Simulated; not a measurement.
# C₃H₄OSi: single points with varied inputs

How do the results and run time of C₃H₄OSi respond when the settings are drawn wide?

The runs use an electronic-structure code, Gaussian basis; the settings change from run to run.

## 1. The geometry

The structure was relaxed beforehand with PBE0-D4 in a triple-zeta def2 set.

SMILES `C=C=C1O[SiH2]1`, 9 atoms, charge 0, spin multiplicity 1.

Atoms are counted from 1 here; the program's logs count them from 0.

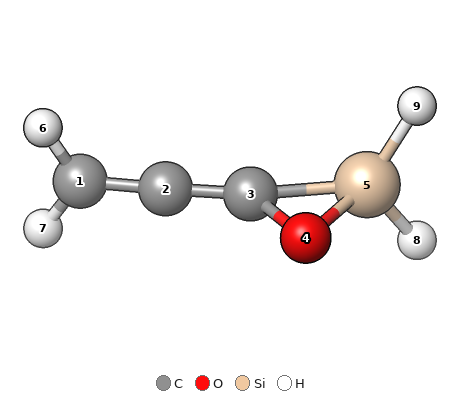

The geometry (carbon grey, oxygen red, silicon light orange, hydrogen white); atoms are numbered from 1 in the order of the file.

Coordinates:

```
C     0.9712    1.5655   -1.3759
C     0.3413    0.6796   -0.6575
C    -0.2316   -0.2004    0.0892
O    -1.5173   -0.8120    0.0214
Si   -0.6461   -1.3918    1.3385
H     0.8901    2.6282   -1.1648
H     1.5925    1.2742   -2.2182
H    -0.1899   -2.7954    1.2708
H    -1.1217   -0.9943    2.6795
```

## 2. PBE0/def2-TZVP

Options: atoms shaken by 0.08 Å, D3(BJ) with three-body dispersion.

Input file in.yaml:

```yaml
crystal:
  periodic: [false, false, false]
  atoms:
    - {symbol: C, position_ang: [1.036814, 1.609500, -1.429709]}
    - {symbol: C, position_ang: [0.428759, 0.491981, -0.665054]}
    - {symbol: C, position_ang: [-0.118714, -0.160343, 0.073722]}
    - {symbol: O, position_ang: [-1.677307, -0.899356, -0.106628]}
    - {symbol: Si, position_ang: [-0.581032, -1.348023, 1.474227]}
    - {symbol: H, position_ang: [0.741551, 2.692365, -1.292229]}
    - {symbol: H, position_ang: [1.692244, 1.268978, -2.184520]}
    - {symbol: H, position_ang: [-0.129372, -2.781116, 1.349877]}
    - {symbol: H, position_ang: [-1.060238, -1.072903, 2.697697]}
basis:
  gaussian: {orbitals: def2-TZVP}
hamiltonian: {xc: {name: PBE0}, dispersion: d3bjatm}
```

On the command line:

```bash
> dft run in.yaml --threads 2 --pin off --events-out ev --progress --plain --max-ram 4352MiB
```

Standard output:

```text
Functional definition: PBE0
  name "PBE0"
  cite "Adamo & Barone, J. Chem. Phys. 110, 6158 (1999) doi:10.1063/1.478522"
  cite "Perdew, Burke & Ernzerhof, Phys. Rev. Lett. 77, 3865 (1996) doi:10.1103/PhysRevLett.77.3865"
  parent pbe
  parameter a = 0.25
  parameter kappa = 0.804
  parameter beta = 0.06672455060314922
  exchange = (1 - a)*pbe_x(kappa = kappa, mu = beta*pi^2/3) + a*exact_x
  correlation = pbe_c(beta = beta)
1135 factors; their error is unknown
mean field evaluation 1: about -13078.3243 eV, gradient 6.2e1 eV
mean field evaluation 2: about -13040.6103 eV, gradient 1.4e2 eV
mean field evaluation 4: about -13086.6239 eV, gradient 1.6e1 eV
mean field evaluation 8: about -13087.2218 eV, gradient 2.5e-1 eV
mean field evaluation 16: about -13087.2591 eV, gradient 5.5e-4 eV
mean field -13087.25911391 eV, -480.9479015735 hartree, gradient 2.2e-5 eV, S^2 0.000000; 0 other end points of the search recorded, 0 dependent functions left out
reference -13087.25914743 eV, -480.9479028053 hartree; 22, 22 occupied and 163, 163 virtual orbitals, 1135 factors
Total energy: -13087.41083697 eV, -480.9534772931 hartree
```

Run time: 2.2 s. Hardware: 2 threads of Arm Neoverse V2, shared host.

## 3. wB97X-V/def2-TZVPP

Options: atoms shaken by 0.08 Å.

Input file in.yaml:

```yaml
crystal:
  periodic: [false, false, false]
  atoms:
    - {symbol: C, position_ang: [1.027914, 1.692955, -1.373960]}
    - {symbol: C, position_ang: [0.323010, 0.718052, -0.719693]}
    - {symbol: C, position_ang: [-0.076282, -0.215582, -0.005429]}
    - {symbol: O, position_ang: [-1.492625, -0.771647, 0.004891]}
    - {symbol: Si, position_ang: [-0.588366, -1.478832, 1.253480]}
    - {symbol: H, position_ang: [0.925145, 2.723107, -1.200324]}
    - {symbol: H, position_ang: [1.559538, 1.274527, -2.346078]}
    - {symbol: H, position_ang: [-0.188385, -2.811342, 1.289570]}
    - {symbol: H, position_ang: [-1.078202, -0.936386, 2.767166]}
basis:
  gaussian: {orbitals: def2-TZVPP}
hamiltonian: {xc: {name: wB97X-V}}
output: {forces: true}
```

Same command.

Standard output:

```text
Functional definition: wB97X-V
  name "wB97X-V"
  cite "Mardirossian & Head-Gordon, Phys. Chem. Chem. Phys. 16, 9904 (2014) doi:10.1039/C3CP54374A"
  cite "Becke, J. Chem. Phys. 107, 8554 (1997) doi:10.1063/1.475007"
  cite "Vydrov & Van Voorhis, J. Chem. Phys. 133, 244103 (2010) doi:10.1063/1.3521275"
  parameter omega = 0.3/bohr
  parameter cx = 0.167
  parameter cx1 = 0.603
  parameter cx2 = 1.194
  parameter css0 = 0.556
  parameter css1 = -0.257
  parameter cos0 = 1.219
  parameter cos1 = -1.850
  parameter b = 6.0
  parameter c = 0.01
  exchange = spin_sum(e_x_unif_sr(omega)*poly(b97_u_x, 1 - cx, cx1, cx2)) + cx*exact_x_sr(omega) + exact_x_lr(omega)
  correlation = spin_sum(e_c_pw_same_spin*poly(b97_u_same, css0, css1))
      + integral(e_c_pw_opposite_spin*poly(b97_u_opposite, cos0, cos1)) + vv10(b, c)
1218 factors; their error is unknown
279 factors; integrals over basis functions are off by at most 1.4e-5 eV
mean field evaluation 1: about -13091.3334 eV, gradient 4.8e1 eV
mean field evaluation 2: about -13090.7897 eV, gradient 5.6e1 eV
mean field evaluation 4: about -13096.3249 eV, gradient 2.7e0 eV
mean field evaluation 8: about -13096.3535 eV, gradient 7.1e-2 eV
mean field evaluation 16: about -13096.3574 eV, gradient 2.4e-4 eV
mean field -13096.35741628 eV, -481.2822580184 hartree, gradient 8.0e-5 eV, S^2 0.000000; 0 other end points of the search recorded, 0 dependent functions left out
the calculation of the forces begins
reference -13096.35741414 eV, -481.2822579398 hartree; 22, 22 occupied and 200, 200 virtual orbitals, 1218 factors
Total energy: -13096.35741414 eV, -481.2822579398 hartree
Atom 0 at     1.027914     1.692955    -1.373960 Å, force    -0.942114    -5.133390    -1.467003 eV/Å
Atom 1 at     0.323010     0.718052    -0.719693 Å, force     3.568789     5.281047    -2.944703 eV/Å
Atom 2 at    -0.076282    -0.215582    -0.005429 Å, force    -3.129264    -3.943746     3.086395 eV/Å
Atom 3 at    -1.492625    -0.771647     0.004891 Å, force     1.450855    -0.490856     0.425577 eV/Å
Atom 4 at    -0.588366    -1.478832     1.253480 Å, force    -1.420383     4.409839     0.858067 eV/Å
Atom 5 at     0.925145     2.723107    -1.200324 Å, force     0.074111     1.191616     0.380940 eV/Å
Atom 6 at     1.559538     1.274527    -2.346078 Å, force    -0.955194     1.363716     2.051766 eV/Å
Atom 7 at    -0.188385    -2.811342     1.289570 Å, force     0.498776    -1.775218    -0.187023 eV/Å
Atom 8 at    -1.078202    -0.936386     2.767166 Å, force     0.854425    -0.903007    -2.204016 eV/Å
Dipole moment:     0.260718    -0.233020     0.256555 e Å
```

It took 11 s on 2 threads of Arm Neoverse V2, shared host; peak memory 0.65 GiB.

Largest force 7.021 eV/Å, dipole 2.08 D.

## 4. HSE06/def2-TZVPP

Set apart from the defaults: charge -1, multiplicity 2, atoms shaken by 0.08 Å, density fitting with cc-pVTZ-jkfit, a point charge of 2.00 e beside it.

Input file in.yaml:

```yaml
crystal:
  periodic: [false, false, false]
  atoms:
    - {symbol: C, position_ang: [0.929259, 1.612450, -1.421725]}
    - {symbol: C, position_ang: [0.240866, 0.672333, -0.689319]}
    - {symbol: C, position_ang: [-0.306130, -0.144919, 0.081517]}
    - {symbol: O, position_ang: [-1.582606, -0.770065, -0.004943]}
    - {symbol: Si, position_ang: [-0.701483, -1.385867, 1.335004]}
    - {symbol: H, position_ang: [0.923048, 2.564905, -1.329062]}
    - {symbol: H, position_ang: [1.499195, 1.274136, -2.241480]}
    - {symbol: H, position_ang: [-0.161617, -2.737416, 1.199479]}
    - {symbol: H, position_ang: [-1.061011, -0.865460, 2.700765]}
basis:
  gaussian: {orbitals: def2-TZVPP, fitting: {mean_field: cc-pVTZ-jkfit}, point_charges: [{charge: 2.00, position_ang: [4.767, 0.127, -0.654]}]}
total_charge: -1
magnetization: {spin_polarized: true, initial_magnetization: 1}
hamiltonian: {xc: {name: HSE06}}
```

Launched as before.

Standard output:

```text
Functional definition: HSE06
  name "HSE06"
  cite "Heyd, Scuseria & Ernzerhof, J. Chem. Phys. 118, 8207 (2003) doi:10.1063/1.1564060"
  cite "Krukau, Vydrov, Izmaylov & Scuseria, J. Chem. Phys. 125, 224106 (2006) doi:10.1063/1.2404663"
  cite "Heyd & Scuseria, J. Chem. Phys. 120, 7274 (2004) doi:10.1063/1.1668634"
  cite "Ernzerhof & Perdew, J. Chem. Phys. 109, 3313 (1998) doi:10.1063/1.476928"
  cite "Perdew, Burke & Ernzerhof, Phys. Rev. Lett. 77, 3865 (1996) doi:10.1103/PhysRevLett.77.3865"
  parent pbe
  parameter a = 0.25
  parameter omega = 0.11/bohr
  # The whole range is PBE's own exchange, as in plane waves. The composition of these papers is wPBEh.
  exchange = pbe_x - a*pbe_x_sr(omega) + a*exact_x_sr(omega)
  correlation = pbe_c
557 factors; integrals over basis functions are off by at most 9.9e-1 eV
557 factors; integrals over basis functions are off by at most 1.8e-7 eV
mean field evaluation 1: about -13084.7126 eV, gradient 4.4e1 eV
mean field evaluation 2: about -12989.8708 eV, gradient 1.1e2 eV
mean field evaluation 4: about -13095.1821 eV, gradient 1.0e1 eV
mean field evaluation 8: about -13095.7069 eV, gradient 4.6e-1 eV
mean field evaluation 16: about -13095.7080 eV, gradient 2.5e-3 eV
mean field evaluation 32: about -13095.5972 eV, gradient 1.9e0 eV
mean field -13095.70796591 eV, -481.2583911574 hartree, gradient 2.4e-5 eV, S^2 0.761890; 3 other end points of the search recorded, 0 dependent functions left out
reference -13095.70801103 eV, -481.2583928158 hartree; 23, 22 occupied and 199, 200 virtual orbitals, 557 factors
Total energy: -13095.70801103 eV, -481.2583928158 hartree
```

Wall time 10 s (2 threads of Arm Neoverse V2, shared host); peak memory 0.65 GiB.

⟨S²⟩ 0.762.

## 5. SVWN5/def2-SVPD

This run has atoms shaken by 0.15 Å.

Input file in.yaml:

```yaml
crystal:
  periodic: [false, false, false]
  atoms:
    - {symbol: C, position_ang: [1.015094, 1.453822, -1.337158]}
    - {symbol: C, position_ang: [0.230519, 0.756237, -0.426305]}
    - {symbol: C, position_ang: [-0.308405, -0.461020, -0.139251]}
    - {symbol: O, position_ang: [-1.886813, -0.681800, 0.068986]}
    - {symbol: Si, position_ang: [-0.579971, -1.367499, 1.225112]}
    - {symbol: H, position_ang: [0.911823, 2.543678, -1.171835]}
    - {symbol: H, position_ang: [1.677532, 1.222035, -2.157483]}
    - {symbol: H, position_ang: [-0.158843, -2.939583, 1.215714]}
    - {symbol: H, position_ang: [-1.245276, -0.943945, 2.345476]}
basis:
  gaussian: {orbitals: def2-SVPD}
hamiltonian: {xc: {name: SVWN5}}
output: {forces: true}
```

Same command.

Standard output:

```text
Functional definition: SVWN5
  name "SVWN5"
  cite "Dirac, Proc. Camb. Phil. Soc. 26, 376 (1930) doi:10.1017/S0305004100016108"
  cite "Slater, Phys. Rev. 81, 385 (1951) doi:10.1103/PhysRev.81.385"
  cite "Vosko, Wilk & Nusair, Can. J. Phys. 58, 1200 (1980) doi:10.1139/p80-159"
  exchange = slater_x
  correlation = vwn5_c
1176 factors; their error is unknown
mean field evaluation 1: about -13005.3394 eV, gradient 6.0e1 eV
mean field evaluation 2: about -12923.9729 eV, gradient 1.8e2 eV
mean field evaluation 4: about -13013.4463 eV, gradient 1.7e1 eV
mean field evaluation 8: about -13014.2636 eV, gradient 1.9e0 eV
mean field evaluation 16: about -13014.2179 eV, gradient 2.6e-3 eV
mean field -13014.21792318 eV, -478.2636873232 hartree, gradient 3.0e-5 eV, S^2 0.000000; 0 other end points of the search recorded, 0 dependent functions left out
the calculation of the forces begins
reference -13014.21796715 eV, -478.2636889391 hartree; 22, 22 occupied and 117, 117 virtual orbitals, 1176 factors
Total energy: -13014.21796715 eV, -478.2636889391 hartree
Atom 0 at     1.015094     1.453822    -1.337158 Å, force    -2.967645     0.408472     3.770035 eV/Å
Atom 1 at     0.230519     0.756237    -0.426305 Å, force     2.046556    -1.310525    -4.498896 eV/Å
Atom 2 at    -0.308405    -0.461020    -0.139251 Å, force    -1.752033     5.241494    -1.823618 eV/Å
Atom 3 at    -1.886813    -0.681800     0.068986 Å, force     4.795573    -1.123702    -0.150603 eV/Å
Atom 4 at    -0.579971    -1.367499     1.225112 Å, force    -1.667115    -4.888072     0.413302 eV/Å
Atom 5 at     0.911823     2.543678    -1.171835 Å, force     0.619363     0.200382     0.153706 eV/Å
Atom 6 at     1.677532     1.222035    -2.157483 Å, force     0.010757    -1.004601    -0.713697 eV/Å
Atom 7 at    -0.158843    -2.939583     1.215714 Å, force    -0.440783     1.545728     0.037129 eV/Å
Atom 8 at    -1.245276    -0.943945     2.345476 Å, force    -0.644674     0.930825     2.812642 eV/Å
Dipole moment:     0.520744    -0.026538     0.237666 e Å
```

Wall time 1.2 s (2 threads of Arm Neoverse V2, shared host).

Largest force 5.820 eV/Å, dipole 2.75 D.

## 6. RPBE/def2-mTZVPP

Options: atoms shaken by 0.15 Å, density fitting with def2-universal-jkfit, D4 dispersion.

Input file in.yaml:

```yaml
crystal:
  periodic: [false, false, false]
  atoms:
    - {symbol: C, position_ang: [0.776846, 1.497908, -1.306559]}
    - {symbol: C, position_ang: [0.335706, 0.788824, -0.451610]}
    - {symbol: C, position_ang: [-0.045554, -0.332589, 0.251299]}
    - {symbol: O, position_ang: [-1.523761, -0.701915, -0.133365]}
    - {symbol: Si, position_ang: [-0.372309, -1.324450, 1.219582]}
    - {symbol: H, position_ang: [1.120972, 2.636976, -0.859102]}
    - {symbol: H, position_ang: [1.606657, 1.170136, -2.205008]}
    - {symbol: H, position_ang: [-0.215802, -2.785103, 1.218490]}
    - {symbol: H, position_ang: [-1.039285, -0.972286, 2.725940]}
basis:
  gaussian: {orbitals: def2-mTZVPP, fitting: {mean_field: def2-universal-jkfit}}
hamiltonian: {xc: {name: RPBE}, dispersion: d4}
```

Same command.

Standard output:

```text
Functional definition: RPBE
  name "RPBE"
  cite "Hammer, Hansen & Nørskov, Phys. Rev. B 59, 7413 (1999) doi:10.1103/PhysRevB.59.7413"
  cite "Perdew, Burke & Ernzerhof, Phys. Rev. Lett. 77, 3865 (1996) doi:10.1103/PhysRevLett.77.3865"
  parameter kappa = 0.804
  parameter beta = 0.06672455060314922
  exchange = rpbe_x(kappa = kappa, mu = beta*pi^2/3)
  correlation = pbe_c(beta = beta)
502 factors; integrals over basis functions are off by at most 8.8e-1 eV
mean field evaluation 1: about -13079.5846 eV, gradient 7.5e1 eV
mean field evaluation 2: about -12992.1905 eV, gradient 1.9e2 eV
mean field evaluation 4: about -13092.8897 eV, gradient 2.1e1 eV
mean field evaluation 8: about -13093.7098 eV, gradient 1.6e0 eV
mean field evaluation 16: about -13093.7152 eV, gradient 1.2e-4 eV
mean field -13093.71523701 eV, -481.1851597213 hartree, gradient 2.8e-5 eV, S^2 0.000000; 0 other end points of the search recorded, 0 dependent functions left out
reference -13093.71527775 eV, -481.1851612183 hartree; 22, 22 occupied and 106, 106 virtual orbitals, 502 factors
Total energy: -13094.42897739 eV, -481.2113891964 hartree
```

Run time: 1.1 s. Hardware: 2 threads of Arm Neoverse V2, shared host.

(Continued in part 2 of 2.)
